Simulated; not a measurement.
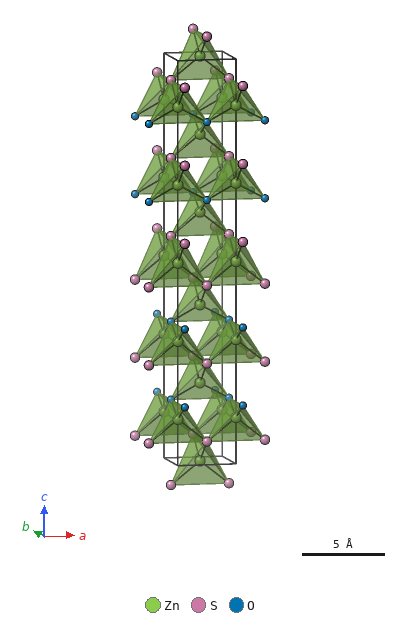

Figure 1. The input geometry (polyhedral view of the cell 2 times as large as that of the calculation, set on its symmetry axes, seen slightly off an axis; polyhedra are completed across the faces of the cell). An atom can appear more than once, as a periodic image.

# Geometry relaxation, with input and output: Zn$_{5}$S$_{3}$O$_{2}$

Zn$_{5}$S$_{3}$O$_{2}$ (I-4m2, 10 atoms in the cell), computed with DFT PBE, scalar-relativistic, plane waves, PAW, no spin polarisation.

The structure was made by a generator, so it may or may not be a known phase.

Output
```
basis.fft_grid_basis auto: the FFT boxes are laid along the combinations [[1, 0, 1], [0, 1, 1], [0, 0, 1]] of the cell's own vectors, 3.649, 3.649 and 12.757 Å long. The dense box has 25×25×90 points. Along the cell's own vectors, as sized, it would have 90×90×90, 12.96 times as many. Of the 8 symmetry operations that the crystal satisfies within crystal.symmetry.tolerance (time reversal apart; of a slab, those that keep its plane) the dense box along the cell's own vectors carries 8, and the one as laid loses 6 of those. basis.fft_grid_basis: typed keeps the cell's own vectors: state it where this run's energies or levels are differenced outside the engine with another run's, or held beside a run that keeps those vectors.
Engine: dft, x86_64-unknown-linux-gnu
Pseudopotentials: kind: paw
Pseudopotential: Zn, paw, valence charge 12, recommended cutoff 420 eV (normal), Zn.paw
Pseudopotential: S, paw, valence charge 6, recommended cutoff 420 eV (normal), S.paw
Pseudopotential: O, paw, valence charge 6, recommended cutoff 420 eV (normal), O.paw
Functional definition: PBE
  parameter kappa = 0.804
  parameter beta = 0.06672455060314922
  exchange = pbe_x(kappa = kappa, mu = beta*pi^2/3)
  correlation = pbe_c(beta = beta)
Crystal: 10 atoms, lattice volume = 166.398 Å³
Basis set: ecut = 420 eV, 3229 PW (Γ), FFT grids on a1+a3, a2+a3, a3, exchange–correlation on 50×50×180 points (8 copies of the dense FFT grid, shifted against one another)
Bands: 55, of which v1, the nominal top of the filled ones, is band 45 counted from 1 (44 counted from 0)
Symmetry: 8 space group operations
Space group: I-4m2 (ITA 119), of the structure as read, at distance tolerance 5.5e-5 Å
k-points: 102 of 1000 (time reversal used)
Non-local potential: Zn, projectors of the file, l = 0: 2, l = 1: 2, l = 2: 3, l = 3: 1
Non-local potential: S, projectors of the file, l = 0: 2, l = 1: 2, l = 2: 2
Non-local potential: O, projectors of the file, l = 0: 2, l = 1: 2, l = 2: 1
PAW form: soft (Blöchl's): semilocal exchange-correlation on the pseudo side does not see the compensation charge
PAW one-centre angular grid: Zn, 590 points (default); XC on 64 Gauss nodes
PAW one-centre angular grid: S, 110 points (default); XC on 64 Gauss nodes
PAW one-centre angular grid: O, 110 points (default); XC on 64 Gauss nodes
Initial density: superposition of atomic densities (neutral atoms: chi_scale 0, normalization atom), corrected by the library's trained network
Initial wavefunctions: pseudopotential atomic-orbital guess
Functional: x = pbe(κ = 0.804, μ = 0.2195149727645171), c = pbe(β = 0.06672455060314922)
SCF iter   1: F=—  HF=-20441.005505 eV  |F-HF|=—  |Δ(HF+E_count)|=         —  Δρ=1.57e-3  dr2=4.58e-3  ethr=1.77e-3  ⟨swp⟩=5.1  Hψ=18738  notcnv=0  defer=744
preconditioner: auto → Resta (q_TF=auto, 2.463 Å⁻¹)  ε∞=7.1  [insulator: Δε(μ)=0.843 eV  Ē_g=11.035 eV  n_scr=44 (ndim 8)  ℏωp=27.3 eV  f_vac=0.026  ε∞_Penn≈7.1]
SCF iter   2: F=—  HF=-20441.006972 eV  |F-HF|=—  |Δ(HF+E_count)|=   1.47e-3  Δρ=9.08e-4  dr2=1.22e-3  ethr=5.09e-6  ⟨swp⟩=2.2  Hψ=10401  notcnv=0  defer=816
SCF iter   3: F=—  HF=-20441.007113 eV  |F-HF|=—  |Δ(HF+E_count)|=   1.41e-4  Δρ=4.11e-4  dr2=4.24e-4  ethr=1.35e-6  ⟨swp⟩=2.0  Hψ=9958  notcnv=0  defer=814
SCF iter   4: F=—  HF=-20441.007207 eV  |F-HF|=—  |Δ(HF+E_count)|=   9.47e-5  Δρ=1.29e-4  dr2=5.04e-5  ethr=4.71e-7  ⟨swp⟩=2.0  Hψ=9573  notcnv=0  defer=758
SCF iter   5: F=—  HF=-20441.007259 eV  |F-HF|=—  |Δ(HF+E_count)|=   5.16e-5  Δρ=1.32e-4  dr2=2.21e-5  ethr=5.60e-8  ⟨swp⟩=2.0  Hψ=9486  notcnv=0  defer=449
SCF iter   6: F=—  HF=-20441.007255 eV  |F-HF|=—  |Δ(HF+E_count)|=   4.24e-6  Δρ=3.98e-5  dr2=2.51e-6  ethr=2.45e-8  ⟨swp⟩=2.0  Hψ=9347  notcnv=0  defer=456
SCF iter   7: F=—  HF=-20441.007255 eV  |F-HF|=—  |Δ(HF+E_count)|=   4.69e-7  Δρ=1.08e-5  dr2=3.23e-7  ethr=2.78e-9  ⟨swp⟩=2.0  Hψ=9473  notcnv=0  defer=479
SCF iter   8: F=-20441.007256 eV  HF=-20441.007256 eV  |F-HF|=7.36e-9  |Δ(HF+E_count)|=   2.93e-7  Δρ=4.51e-6  dr2=3.73e-8  ethr=1.11e-10  ⟨swp⟩=12.1  Hψ=29662  notcnv=0
SCF 1 converged in 8 iterations: F = -20441.007256 eV  dr2 = 3.73e-8
  greatest PAW one-centre occupation: 0.987 electrons in one spin orbital (limit 2), on the Zn atom at site 3 (counted from 0), in its partial waves of l = 2
relax step   1: F+E_penalty+E_count = -20441.00725561 eV  Δ(F+E_penalty+E_count) = +0.000e0 eV  max|allowed force component| = 7.918e-4 eV/Å  Δτ_max = 0.0000 Å  P = +0.003 GPa  Ω = 166.398 Å³  (8 SCF iters, dr2 threshold 1.00e-7 eV, accepted)
Initial density: handed on by an earlier stage of this run
Initial wavefunctions: pseudopotential atomic-orbital guess (no wavefunctions were taken with the density)
iter 1 solved again at ethr=1.23e-7 eV; its pass at ethr=3.10e-3 eV (dr2=1.10e-4 eV) is discarded
SCF iter   1: F=—  HF=-20441.007233 eV  |F-HF|=—  |Δ(HF+E_count)|=         —  Δρ=4.43e-6  dr2=3.69e-8  ethr=1.23e-7  ⟨swp⟩=3.0  Hψ=33368  notcnv=0  defer=814
eigensolver tolerance schedule: the retry pair's looser diagonalisation over-reported the residual by 2988.98 of it (diagonalisation noise at 0.13 of the residual, at the tolerance the schedule requests for it); recorded, not acted on — ethr = c·dr2/N_el stays at c = 1.0e-1
preconditioner: auto → Resta (q_TF=auto, 2.463 Å⁻¹)  ε∞=7.1  [insulator: Δε(μ)=0.845 eV  Ē_g=11.031 eV  n_scr=44 (ndim 8)  ℏωp=27.3 eV  f_vac=0.024  ε∞_Penn≈7.1]
SCF iter   2: F=—  HF=-20441.007256 eV  |F-HF|=—  |Δ(HF+E_count)|=   2.23e-5  Δρ=2.47e-6  dr2=1.73e-8  ethr=4.10e-11  ⟨swp⟩=2.2  Hψ=9927  notcnv=0  defer=763
SCF iter   3: F=—  HF=-20441.007256 eV  |F-HF|=—  |Δ(HF+E_count)|=   4.53e-9  Δρ=1.73e-6  dr2=8.85e-9  ethr=1.93e-11  ⟨swp⟩=2.1  Hψ=8202  notcnv=0  defer=763
SCF iter   4: F=—  HF=-20441.007256 eV  |F-HF|=—  |Δ(HF+E_count)|=   7.04e-9  Δρ=6.81e-7  dr2=5.62e-10  ethr=9.84e-12  ⟨swp⟩=2.0  Hψ=9618  notcnv=0  defer=763
SCF iter   5: F=—  HF=-20441.007256 eV  |F-HF|=—  |Δ(HF+E_count)|=  2.18e-11  Δρ=4.45e-7  dr2=1.99e-10  ethr=1.00e-12  ⟨swp⟩=2.1  Hψ=9019  notcnv=0  defer=763
SCF iter   6: F=—  HF=-20441.007256 eV  |F-HF|=—  |Δ(HF+E_count)|=  8.37e-11  Δρ=2.06e-7  dr2=6.19e-11  ethr=1.00e-12  ⟨swp⟩=2.5  Hψ=8407  notcnv=0  defer=763
SCF iter   7: F=—  HF=-20441.007256 eV  |F-HF|=—  |Δ(HF+E_count)|=  1.09e-11  Δρ=5.07e-8  dr2=5.34e-12  ethr=1.00e-12  ⟨swp⟩=1.0  Hψ=5273  notcnv=0  defer=763
SCF iter   8: F=-20441.007256 eV  HF=-20441.007256 eV  |F-HF|=0.00e0  |Δ(HF+E_count)|=    0.00e0  Δρ=4.60e-8  dr2=2.21e-12  ethr=1.00e-12  ⟨swp⟩=13.1  Hψ=34254  notcnv=0
SCF 2 converged in 8 iterations: F = -20441.007256 eV  dr2 = 2.21e-12
relax step   2: F+E_penalty+E_count = -20441.00725564 eV  Δ(F+E_penalty+E_count) = -2.391e-8 eV  max|allowed force component| = 7.847e-4 eV/Å  Δτ_max = 0.0000 Å  P = +0.003 GPa  Ω = 166.398 Å³  stress off target by 7.15e-3 GPa  SCF on the basis re-selected at this cell (its energy is not comparable with the rows above)  (8 SCF iters)
```

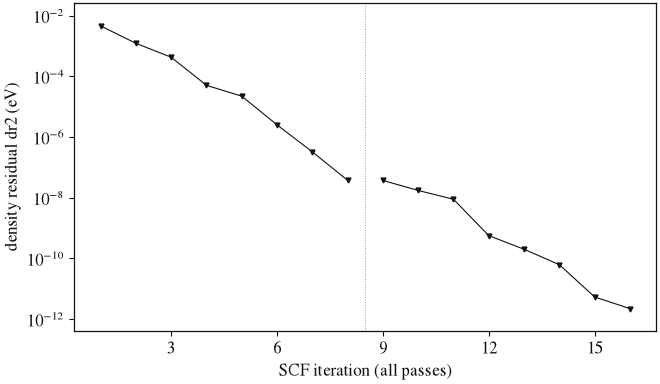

Figure 2. Convergence of the self-consistent field: density residual dr2 against the SCF iteration. The dotted lines part the SCF passes of the relaxation: geometry steps, rejected trials and re-solves on a re-selected basis. The passes take 8 and 8 iterations.

```
basis re-selected at this cell: Δ(F+E_penalty+E_count) = -2.391e-8 eV, ΔP = +0.000 GPa vs the last step (what re-selecting the basis moved, of the pressure what is left beyond the Pulay correction that the steps carried, after the strain that the cell walked since its last selection, with what the two solves' SCF thresholds leave and, on support functions, any second-order correction that the steps lacked; it is no measure of the basis error at this ecutwfc). This SCF's stress stands 7.15e-3 GPa from its target on what of the cell is left free (relax.cell.stress_tol is 1.00e-2 GPa) and its largest allowed force component is 7.85e-4 eV/Å (relax.f_tol is 1.00e-3 eV/Å): within both
SCF converged after 8 iterations
Free energy (F): -20441.007256 eV
Harris-Foulkes:  -20441.007256 eV  (|F-HF|=0.00e0)
Internal energy: -20441.007256 eV  (E = F + TS)
E sigma→0 (E₀):  -20441.007256 eV
Fermi energy:    6.229803 eV
--- Per-component energies (eV) ---
  E_band       = 57.837738
  E_kinetic    = 1323.021315
  E_local      = -10558.354941  (includes V_loc(G=0)·N_el)
  E_nonlocal   = 3262.098919
  E_hartree    = 4411.756537
  E_xc         = -1122.119136
  E_vxc        = -707.060113  (∫ρ·V_xc dr)
  E_paw        = -11265.098884  (= ΣΔE_a)
  E_vpaw       = -2085.383396  (= ΣTr[D̂ρ^β])
  E_aug_tail   = 0.002879  (compensation charges beyond the density's cutoff)
  E_ewald      = -6492.313945
  E_smearing   = -0.000000  (= −TS)
  E_closure    = 0.000000  (closes the sum)
  Σ components = -20441.007256   (vs F -20441.007256, Δ=0.00e0)
--- Forces (eV/Å), atoms counted from 1 ---
  atom   1  Zn    -0.00000000    -0.00000000     0.00012911
  atom   2  Zn    -0.00000000    -0.00000000    -0.00078468
  atom   3  Zn    -0.00000000    -0.00000000    -0.00000000
  atom   4  Zn    -0.00000000    -0.00000000     0.00078468
  atom   5  Zn    -0.00000000     0.00000000    -0.00012911
  atom   6  S      0.00000000    -0.00000000     0.00053378
  atom   7  S      0.00000000    -0.00000000    -0.00053378
  atom   8  S      0.00000000    -0.00000000    -0.00000000
  atom   9  O     -0.00000000     0.00000000    -0.00036294
  atom  10  O     -0.00000000    -0.00000000     0.00036294
  max |Σ_I F_I| component: 2.11e-16 eV/Å
--- Stress (GPa, compression-positive) ---
        0.001246      -0.000000       0.000000
       -0.000000       0.001246      -0.000000
        0.000000      -0.000000       0.007149
  P = ⅓ Tr σ = 0.0032 GPa (0.032 kbar)
--- Band table (eV; the first three rows and the last of 102) ---
  k-point 0: bands = ["-11.1246", "-11.1087", "-6.6976", "-6.3692", "-6.1041", "-0.2068", "-0.1405", "-0.0653", "0.0183", "0.0183", "0.1346", "0.1346", "0.1503", "0.1531", "0.1531", "0.1684", "0.4371", "0.4371", "0.4394", "0.4582", "0.5061", "0.5061", "0.5844", "0.6229", "0.7470", "0.7616", "0.8826", "0.8966", "0.9063", "0.9554", "2.1826", "2.6288", "3.7375", "3.7375", "3.7503", "3.9117", "3.9117", "4.6789", "5.2052", "5.2052", "5.7738", "5.7738", "5.9919", "6.2298", "6.2298", "7.0749", "9.3673", "10.4401", "10.6656", "10.9189", "11.3202", "11.4497", "12.0206", "13.4621", "13.6910"]
  k-point 1: bands = ["-11.0960", "-11.0823", "-6.6035", "-6.3014", "-6.0554", "-0.1624", "-0.0858", "-0.0274", "0.0127", "0.0439", "0.1044", "0.1283", "0.1416", "0.1525", "0.2329", "0.2410", "0.3794", "0.4008", "0.4193", "0.4795", "0.5029", "0.5246", "0.6349", "0.6627", "0.7557", "0.7738", "0.8748", "0.8806", "0.9251", "0.9772", "2.0772", "2.4525", "3.2780", "3.6430", "3.6598", "3.8167", "4.1157", "4.2248", "4.9293", "5.2593", "5.4034", "5.4241", "5.7959", "5.8902", "5.9759", "7.8774", "9.4632", "10.8192", "11.2899", "11.5215", "11.7937", "11.8684", "12.4911", "12.8893", "13.6085"]
  k-point 2: bands = ["-11.0231", "-11.0141", "-6.3465", "-6.1151", "-5.9261", "-0.0758", "-0.0319", "0.0658", "0.0744", "0.0910", "0.1276", "0.1405", "0.1465", "0.1673", "0.2932", "0.3126", "0.3840", "0.3841", "0.4275", "0.4880", "0.5814", "0.5947", "0.6995", "0.7061", "0.7556", "0.7835", "0.8388", "0.8602", "0.9893", "1.0471", "1.8339", "2.0944", "2.7087", "3.2430", "3.3089", "3.4737", "3.8243", "4.1955", "4.3475", "4.4550", "4.6575", "5.2424", "5.3102", "5.5012", "5.7058", "9.0009", "9.7568", "11.3741", "12.1684", "12.3563", "12.3914", "12.5432", "12.7133", "13.1181", "13.3259"]
  k-point 101: bands = ["-11.1242", "-11.1092", "-6.6973", "-6.3695", "-6.1041", "-0.2197", "-0.1564", "-0.0472", "0.0239", "0.0239", "0.0958", "0.0958", "0.1502", "0.1735", "0.2010", "0.2010", "0.3984", "0.3984", "0.4380", "0.4582", "0.5307", "0.5307", "0.5717", "0.6387", "0.7464", "0.7624", "0.8644", "0.8821", "0.8970", "1.0552", "2.0056", "2.8169", "3.6040", "3.6714", "3.6714", "4.0104", "4.0104", "5.1002", "5.1002", "5.1049", "5.3437", "5.9270", "5.9270", "6.1487", "6.1487", "7.9537", "8.4426", "10.5569", "10.8762", "11.1263", "11.2494", "11.5603", "11.7507", "13.7019", "13.7019"]
--- Relaxed structure (1 steps of the walk, 1 accepted, 1 SCFs on fresh bases) ---
  F+E_penalty+E_count = -20441.00725564 eV   max|allowed force component| = 7.847e-4 eV/Å   (the final SCF, on the basis selected at the relaxed cell)
  cell:  # Å, volume = 166.3984 Å³
    - [-1.8247308247, 1.8247308247, 12.4937151669]
    - [1.8247308247, -1.8247308247, 12.4937151669]
    - [1.8247308247, 1.8247308247, -12.4937151669]
  atoms:
    - { symbol: Zn, position: [0.6930922249, 0.6930922249, 0.0] }
    - { symbol: Zn, position: [0.1145144793, 0.1145144793, 0.0] }
    - { symbol: Zn, position: [0.5, 0.5, 0.0] }
    - { symbol: Zn, position: [0.8854855206999999, 0.8854855206999999, 0.0] }
    - { symbol: Zn, position: [0.3069077751, 0.3069077751, 0.0] }
    - { symbol: S, position: [0.057312211299999964, 0.5573122112999999, 0.49999999999999994] }
    - { symbol: S, position: [0.4426877887, 0.9426877886999999, 0.49999999999999994] }
    - { symbol: S, position: [0.24999999999999997, 0.75, 0.4999999999999999] }
    - { symbol: O, position: [0.8462833659, 0.3462833659, 0.49999999999999994] }
    - { symbol: O, position: [0.6537166341, 0.15371663410000003, 0.49999999999999994] }
```

Trajectory as extended XYZ (Å, eV, eV/Å), 2 frames, from step=1 to step=2
```
10
Lattice="-1.8247 1.8247 12.4937 1.8247 -1.8247 12.4937 1.8247 1.8247 -12.4937" Properties=species:S:1:pos:R:3:forces:R:3 step=1 energy=-20441.00726 pressure_GPa=0.00
Zn    0.0000    0.0000   17.3186    0.0000   0.0000   0.0001
Zn    0.0000    0.0000    2.8614    0.0000   0.0000  -0.0008
Zn    0.0000    0.0000   12.4937    0.0000   0.0000   0.0000
Zn    0.0000    0.0000   22.1260    0.0000   0.0000   0.0008
Zn    0.0000    0.0000    7.6688    0.0000   0.0000  -0.0001
S     1.8247    0.0000    1.4321    0.0000   0.0000   0.0005
S     1.8247    0.0000   11.0616    0.0000   0.0000  -0.0005
S     1.8247    0.0000    6.2469    0.0000   0.0000   0.0000
O     0.0000    1.8247    8.6527    0.0000   0.0000  -0.0004
O     0.0000    1.8247    3.8410    0.0000   0.0000   0.0004
10
Lattice="-1.8247 1.8247 12.4937 1.8247 -1.8247 12.4937 1.8247 1.8247 -12.4937" Properties=species:S:1:pos:R:3:forces:R:3 step=2 energy=-20441.00726 pressure_GPa=0.00
Zn    0.0000    0.0000   17.3186    0.0000   0.0000   0.0001
Zn    0.0000    0.0000    2.8614    0.0000   0.0000  -0.0008
Zn    0.0000    0.0000   12.4937    0.0000   0.0000   0.0000
Zn    0.0000    0.0000   22.1260    0.0000   0.0000   0.0008
Zn    0.0000    0.0000    7.6688    0.0000   0.0000  -0.0001
S     1.8247    0.0000    1.4321    0.0000   0.0000   0.0005
S     1.8247    0.0000   11.0616    0.0000   0.0000  -0.0005
S     1.8247    0.0000    6.2469    0.0000   0.0000   0.0000
O     0.0000    1.8247    8.6527    0.0000   0.0000  -0.0004
O     0.0000    1.8247    3.8410    0.0000   0.0000   0.0004
```

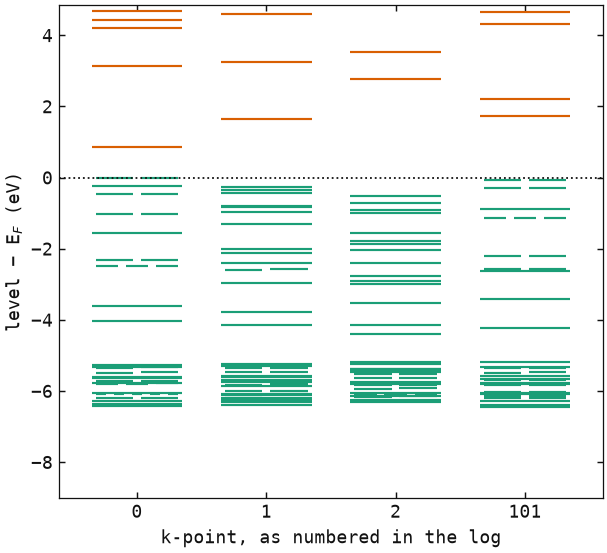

Figure 3. Kohn–Sham levels near the Fermi level (dotted) at the few k-points that the log prints; levels within 0.02 eV of each other stand side by side. Among these points the highest filled and lowest empty levels are 0.85 eV apart, which is the gap on the mesh.

This output came from the following input.

Input
```yaml
crystal:
  lattice:
    - [-1.8247308247, 1.8247308247, 12.4937151669]
    - [1.8247308247, -1.8247308247, 12.4937151669]
    - [1.8247308247, 1.8247308247, -12.4937151669]
  atoms:
    - { symbol: Zn, position: [0.6930922249, 0.6930922249, 0.0] }
    - { symbol: Zn, position: [0.1145144793, 0.1145144793, 0.0] }
    - { symbol: Zn, position: [0.5, 0.5, 0.0] }
    - { symbol: Zn, position: [0.8854855207, 0.8854855207, 0.0] }
    - { symbol: Zn, position: [0.3069077751, 0.3069077751, 0.0] }
    - { symbol: S, position: [0.0573122113, 0.5573122113, 0.5] }
    - { symbol: S, position: [0.4426877887, 0.9426877887, 0.5] }
    - { symbol: S, position: [0.25, 0.75, 0.5] }
    - { symbol: O, position: [0.8462833659, 0.3462833659, 0.5] }
    - { symbol: O, position: [0.6537166341, 0.1537166341, 0.5] }
basis:
  ecutwfc: 420
kpoints:
  mp_grid: { grid: [10, 10, 10] }
hamiltonian:
  xc: pbe
scf:
  occupations: { method: fixed }
output:
  forces: true
  stress: true
  eigenvalues: true
relax:
  adjacent_minimum: "off"
  f_tol: 0.001
  max_steps: 60
  cell: { stress_tol: 0.01 }
```

Launched with:
```bash
dft run input.yaml --threads 4 --pin off --max-ram 8192MiB --backend cpu --events-out ev --progress --plain --runs-dir out
```

Summary

```csv
quantity,value
outcome,converged
space group (tolerance 0.01 Å),I-4m2 (119)
electrons treated,90
free energy,−20441.0073 eV
Fermi energy,6.230 eV
gap on the k-point mesh,0.85 eV
pressure,0.00 GPa
final volume,166.40 Å³
largest force (length of the vector) at the end,0.001 eV/Å
final cell,"a = 12.757 Å, b = 12.757 Å, c = 12.757 Å, α = 163.55°, β = 163.55°, γ = 23.34°"
hardware,"4 threads of Intel Xeon @ 2.60GHz (Ice Lake), 24 GiB of memory available, shared host"
wall time,48 s (CPU time 3.1 min)
peak memory,1 GiB
```
